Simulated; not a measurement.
# Infrared lines of AgBr

AgBr, cubic, space group Fm3̄m (No. 225); a = 5.584 Å. Zone-centre modes computed with LDA by linear response (a plane-wave cutoff of 420 eV and 10 × 10 × 10 k-points), at the computed lattice constants. Each line is drawn with a width of 4 cm⁻¹, chosen for the plot; the lines are those of transverse modes, and the longitudinal ones of polar modes lie higher.

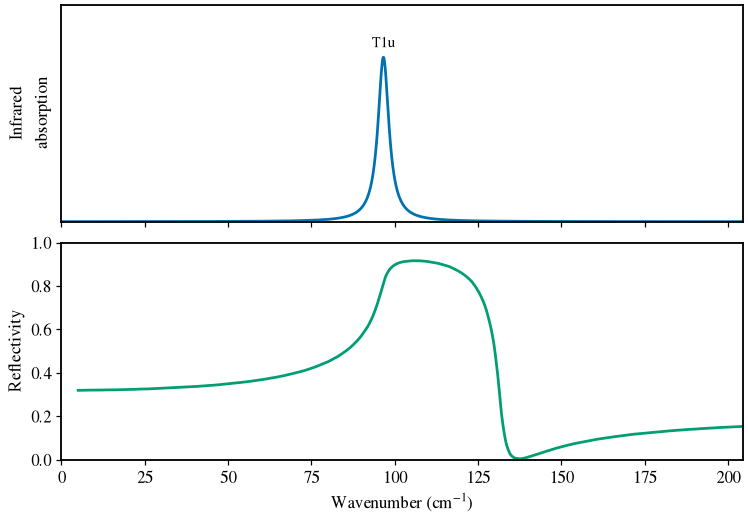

With two atoms in the primitive cell there are 3 optical modes. The two transverse ones lie at 96.6 cm⁻¹; the longitudinal one is lifted by its electric field. The vibrations raise the dielectric constant from 6.93 (electrons alone) to 12.93. By the Lyddane–Sachs–Teller relation the longitudinal partner of the single infrared mode then lies at 132 cm⁻¹. More than 80 % of the light is reflected from about 95 to 125 cm⁻¹: the reststrahlen band. The reflectivity treats each mode as an oscillator whose damping is assumed to be 2 % of its frequency.

Measured cost: 32 s on 2 threads of Arm Neoverse V2, shared host (DFPT phonons, LDA, AgBr, 2 atoms, k-mesh 10×10×10, cutoff 420 eV).
